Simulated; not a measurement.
# CH6FNOSi: reading failed and doubtful runs

Aim: try 3 inputs for CH6FNOSi as typed, read how each ends, and find what has to change.

Method: the settings change from run to run; program: unnamed code, Gaussian basis.

### Step 1. The molecule

An earlier PBE0-D4 in a triple-zeta def2 set relaxation fixed the geometry.

11 atoms, charge 0, spin multiplicity 1.

Atoms are counted from 1 here; the program's logs count them from 0.

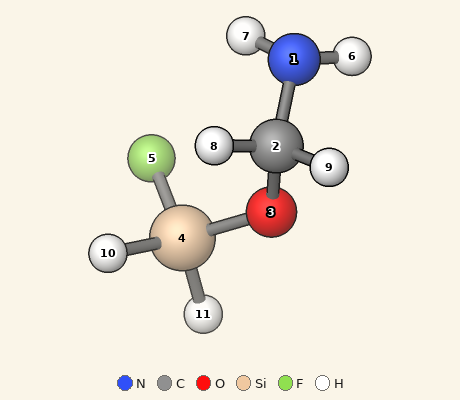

The structure; nitrogen blue, carbon grey, oxygen red, silicon light orange, fluorine green, hydrogen white; atoms are numbered from 1 in the order of the file.

Coordinates:

```mol
CH6FNOSi
  3D, bonds by distance, orders not assigned

 11 10  0  0  0  0  0  0  0  0999 V2000
   -0.2908    1.3024   -1.2578 N   0  0
   -0.6880   -0.0096   -0.8991 C   0  0
   -0.6849   -0.2803    0.5120 O   0  0
    0.5949   -0.8310    1.3432 Si  0  0
    1.7474    0.2790    1.4102 F   0  0
   -0.8847    2.0021   -0.8335 H   0  0
    0.6689    1.4962   -1.0040 H   0  0
   -0.0365   -0.7315   -1.4040 H   0  0
   -1.7142   -0.1790   -1.2277 H   0  0
    1.2077   -1.9973    0.6611 H   0  0
    0.1453   -1.1081    2.7203 H   0  0
  1  2  8  0
  2  3  8  0
  3  4  8  0
  4  5  8  0
  1  6  8  0
  1  7  8  0
  2  8  8  0
  2  9  8  0
  4 10  8  0
  4 11  8  0
M  END
```

### Step 2. Try 1

in.yaml reads:

```yaml
crystal:
  periodic: [false, false, false]
  atoms:
    - {symbol: N, position_ang: [-0.290793, 1.302366, -1.257793]}
    - {symbol: C, position_ang: [-0.687969, -0.009613, -0.899061]}
    - {symbol: O, position_ang: [-0.684923, -0.280285, 0.512027]}
    - {symbol: Si, position_ang: [0.594921, -0.831038, 1.343160]}
    - {symbol: F, position_ang: [1.747444, 0.278973, 1.410151]}
    - {symbol: H, position_ang: [-0.884656, 2.002148, -0.833465]}
    - {symbol: H, position_ang: [0.668912, 1.496190, -1.004016]}
    - {symbol: H, position_ang: [-0.036497, -0.731516, -1.403969]}
    - {symbol: H, position_ang: [-1.714173, -0.178982, -1.227695]}
    - {symbol: H, position_ang: [1.207735, -1.997282, 0.661053]}
    - {symbol: H, position_ang: [0.145300, -1.108064, 2.720307]}
basis:
  gaussian: {orbitals: STO-3G}
total_charge: -3
magnetization: {spin_polarized: true, initial_magnetization: 1}
hamiltonian: {xc: {name: r2SCAN0}, dispersion: d3bj, pseudopotentials: {relativity: scalar}}
output: {forces: true}
```

On the command line:

```bash
$ dft run in.yaml --threads 4 --pin off --events-out ev --progress --plain --max-ram 10444MiB
```

Log:

```text
Warning: the engine holds no damping parameters fitted to this dispersion correction and functional, so the run takes those fitted to r2scan0 beside the three-body term, which d3bj leaves out (hamiltonian.dispersion, under Limitations)
Functional definition: r2SCAN0
  name "r2SCAN0"
  cite "Bursch, Neugebauer, Ehlert & Grimme, J. Chem. Phys. 156, 134105 (2022) doi:10.1063/5.0086040"
  cite "Furness, Kaplan, Ning, Perdew & Sun, J. Phys. Chem. Lett. 11, 8208 (2020) doi:10.1021/acs.jpclett.0c02405"
  cite "Furness, Kaplan, Ning, Perdew & Sun, J. Phys. Chem. Lett. 11, 9248 (2020) doi:10.1021/acs.jpclett.0c03077"
  parent r2scan
  parameter a = 0.25
  parameter k0 = 0.174
  parameter k1 = 0.065
  parameter a1 = 4.9479
  exchange = (1 - a)*r2scan_x(k0 = k0, k1 = k1, a1 = a1) + a*exact_x
  correlation = r2scan_c
468 factors; integrals over basis functions are off by at most 3.0e-5 eV
mean field evaluation 1: about -15023.0920 eV, gradient 3.0e1 eV
mean field evaluation 2: about -14997.8091 eV, gradient 5.9e1 eV
mean field evaluation 4: about -15032.4126 eV, gradient 7.5e0 eV
mean field evaluation 8: about -15033.0529 eV, gradient 9.3e-1 eV
mean field evaluation 16: about -15033.5635 eV, gradient 8.8e-3 eV
mean field evaluation 32: about -15033.4708 eV, gradient 1.4e-1 eV
mean field -15033.56348443 eV, -552.4732679375 hartree, gradient 2.2e-5 eV, S^2 1.408513; 7 other end points of the search recorded, 0 dependent functions left out
the calculation of the forces begins
reference -15033.56349017 eV, -552.4732681483 hartree; 27, 26 occupied and 8, 9 virtual orbitals, 468 factors
Total energy: -15033.62847811 eV, -552.4756564111 hartree
Relativity: scalar
Atom 0 at    -0.290793     1.302366    -1.257793 Å, force    -1.691366    -5.760341    -9.851965 eV/Å
Atom 1 at    -0.687969    -0.009613    -0.899061 Å, force    -3.358856     0.817940    -8.041365 eV/Å
Atom 2 at    -0.684923    -0.280285     0.512027 Å, force    -4.270325     0.620761     3.413580 eV/Å
Atom 3 at     0.594921    -0.831038     1.343160 Å, force     1.088531    -2.947316     3.054950 eV/Å
Atom 4 at     1.747444     0.278973     1.410151 Å, force     6.264737     7.525893    -0.218687 eV/Å
Atom 5 at    -0.884656     2.002148    -0.833465 Å, force    -9.997728    10.555933     5.712614 eV/Å
Atom 6 at     0.668912     1.496190    -1.004016 Å, force    12.690571     1.333679     2.381951 eV/Å
Atom 7 at    -0.036497    -0.731516    -1.403969 Å, force     1.044314    -2.518919     0.017515 eV/Å
Atom 8 at    -1.714173    -0.178982    -1.227695 Å, force    -1.445490    -0.651518    -1.619828 eV/Å
Atom 9 at     1.207735    -1.997282     0.661053 Å, force     2.956551    -7.038379    -5.056835 eV/Å
Atom 10 at     0.145300    -1.108064     2.720307 Å, force    -3.280941    -1.937733    10.208069 eV/Å
Dipole moment:     0.245950     0.108134     0.127879 e Å
```

Wall time 5.5 s (4 threads of Arm Neoverse V2, shared host).

**Diagnosis.** It ended without an error, which proves nothing about the input. The charge is far from anything that the molecule holds. The typed spin has to follow the charge. It asks for charge -3; the species has 0. Its energy belongs to another ion. Cure: type the charge that the molecule really has.

### Step 3. Try 2

in.yaml reads:

```yaml
crystal:
  periodic: [false, false, false]
  atoms:
    - {symbol: N, position_ang: [-0.196925, 1.302269, -1.181190]}
    - {symbol: C, position_ang: [-0.565359, -0.117483, -0.916227]}
    - {symbol: O, position_ang: [-0.544138, -0.458427, 0.457184]}
    - {symbol: Si, position_ang: [0.603105, -0.760947, 1.509715]}
    - {symbol: F, position_ang: [1.715771, 0.144791, 1.367229]}
    - {symbol: H, position_ang: [-0.853457, 1.949792, -0.969632]}
    - {symbol: H, position_ang: [0.467098, 1.610527, -1.093144]}
    - {symbol: H, position_ang: [-0.036532, -0.771440, -1.425666]}
    - {symbol: H, position_ang: [-1.787533, -0.063260, -1.334029]}
    - {symbol: H, position_ang: [1.276484, -1.883347, 0.715915]}
    - {symbol: H, position_ang: [0.127630, -1.117314, 2.847888]}
basis:
  gaussian: {orbitals: "6-31++G**"}
total_charge: 1
magnetization: {spin_polarized: true, initial_magnetization: 1}
hamiltonian: {xc: {name: SPW92}}
accuracy: high
relax: {f_tol: 0.0001, max_steps: 2}
```

Same command.

Log:

```text
Functional definition: SPW92
  name "SPW92"
  cite "Dirac, Proc. Camb. Phil. Soc. 26, 376 (1930) doi:10.1017/S0305004100016108"
  cite "Slater, Phys. Rev. 81, 385 (1951) doi:10.1103/PhysRev.81.385"
  cite "Perdew & Wang, Phys. Rev. B 45, 13244 (1992) doi:10.1103/PhysRevB.45.13244"
  exchange = slater_x
  correlation = pw_c
3100 factors; integrals over basis functions are off by at most 2.3e-9 eV
mean field evaluation 1: about -15137.2573 eV, gradient 8.6e1 eV
mean field evaluation 2: about -14938.7653 eV, gradient 2.0e2 eV
mean field evaluation 4: about -15160.6578 eV, gradient 3.7e1 eV
mean field evaluation 8: about -15167.1176 eV, gradient 5.0e0 eV
mean field evaluation 16: about -15167.3109 eV, gradient 4.0e-4 eV
mean field evaluation 32: about -15167.0651 eV, gradient 3.4e-7 eV
mean field -15167.31090213 eV, -557.3883948808 hartree, gradient 2.7e-8 eV, S^2 0.751989; 2 other end points of the search recorded, 0 dependent functions left out
the calculation of the forces begins
reference -15167.31091189 eV, -557.3883952395 hartree; 25, 24 occupied and 110, 111 virtual orbitals, 3100 factors
relax step   1: F+E_penalty+E_count = -15167.31090213 eV  Δ(F+E_penalty+E_count) = +0.000e0 eV  max|allowed force component| = 3.151e1 eV/Å  Δτ_max = 0.0000 Å  (113 SCF iters, accepted)
these checks for a lower state are left out or cut short: starts, cluster_reference, orbital_swaps, neighbouring_geometries, increment
3104 factors; integrals over basis functions are off by at most 3.4e-9 eV
mean field -15172.29689838 eV, -557.5716268633 hartree, gradient 2.1e-8 eV, S^2 0.752166; 1 other end points of the search recorded, 0 dependent functions left out
the calculation of the forces begins
reference -15172.29690821 eV, -557.5716272247 hartree; 25, 24 occupied and 110, 111 virtual orbitals, 3104 factors
relax step   2: F+E_penalty+E_count = -15172.29689838 eV  Δ(F+E_penalty+E_count) = -4.986e0 eV  max|allowed force component| = 3.556e0 eV/Å  Δτ_max = 0.1990 Å  (97 SCF iters, accepted)
Error: geometry relaxation did not converge after 2 steps: max|allowed force component| = 3.56e0 eV/Å (threshold 1.0e-4). Raise `relax.max_steps` over both its present limit and 2, loosen `relax.f_tol`, or start from a geometry closer to equilibrium. Where this run's directory can be resumed (`checkpoint.write`), a resume goes on for up to `relax.max_steps` more
```

Run time: 14 s. Hardware: 4 threads of Arm Neoverse V2, shared host; peak memory 0.61 GiB.

**Diagnosis.** The run did not converge. The relaxation is allowed too few steps for its threshold. The start was also shaken off the relaxed geometry, so there is far to go. It also asks for charge 1 and multiplicity 2, another species or state than the molecule above. To mend it, raise relax.max_steps, and set charge and spin to those of the species named.

### Step 4. Try 3

in.yaml reads:

```yaml
crystal:
  periodic: [true, true, true]
  atoms:
    - {symbol: N, position_ang: [-0.319104, 1.315124, -1.308305]}
    - {symbol: C, position_ang: [-0.716022, -0.030299, -0.870180]}
    - {symbol: O, position_ang: [-0.704320, -0.273704, 0.490417]}
    - {symbol: Si, position_ang: [0.613124, -0.903516, 1.340603]}
    - {symbol: F, position_ang: [1.733138, 0.217839, 1.410840]}
    - {symbol: H, position_ang: [-0.910712, 2.005397, -0.860543]}
    - {symbol: H, position_ang: [0.607196, 1.457500, -1.023475]}
    - {symbol: H, position_ang: [-0.038067, -0.737528, -1.394213]}
    - {symbol: H, position_ang: [-1.726735, -0.215184, -1.201443]}
    - {symbol: H, position_ang: [1.188232, -1.988331, 0.671223]}
    - {symbol: H, position_ang: [0.146484, -1.108894, 2.705046]}
basis:
  gaussian: {orbitals: def2-mTZVPP, point_charges: [{charge: -1.00, position_ang: [4.771, -0.593, 0.273]}]}
total_charge: -1
magnetization: {spin_polarized: true, initial_magnetization: 1}
hamiltonian: {xc: {name: r2SCAN50}}
scf: {lower_state_search: light}
```

Launched as before.

Log:

```text
Error: YAML parse error: error: line 2 column 3: crystal: missing field `lattice` (a structure is typed as `lattice` and `atoms`, a molecule's as `atoms` in Å alone, or read from a run's directory, `checkpoint`)
 --> <input>:2:3
  |
1 | crystal:
2 |   periodic: [true, true, true]
  |   ^ crystal: missing field `lattice` (a structure is typed as `lattice` and `atoms`, a molecule's as `atoms` in Å alone, or read from a run's directory, `checkpoint`)
3 |   atoms:
4 |     - {symbol: N, position_ang: [-0.319104, 1.315124, -1.308305]}
  |
```

Run time: 0.05 s. Hardware: 4 threads of Arm Neoverse V2, shared host.

What is wrong: Refused before any calculation. The molecule is marked periodic without a cell. It also asks for charge -1 and multiplicity 2, another species or state than the molecule above. Its coordinates are also moved off the relaxed structure (shortest distance 0.98 Å, against 1.01 Å), and have to be restored too. To mend it, set periodic to false, or give a lattice, and remove the point charge, and set charge and spin to those of the species named.

### Step 5. Summary

| try | level | ended | cause | time |
| --- | --- | --- | --- | --- |
| 1 | r2SCAN0/STO-3G | converged | the charge is far from anything that the molecule holds | 5.5 s |
| 2 | SPW92/6-31++G** | not converged | the relaxation is allowed too few steps for its threshold | 14 s |
| 3 | r2SCAN50/def2-mTZVPP | refused | the molecule is marked periodic without a cell | 0.05 s |

In words: 1 converged, 1 not converged, 1 refused. A refusal costs next to no computing time. The dangerous case is the input that converges on a wrong geometry, charge, spin, basis or grid: often only a look at the input shows it.

A small anion of this charge may not be bound in the gas phase; the finite basis can hold electrons that would leave.
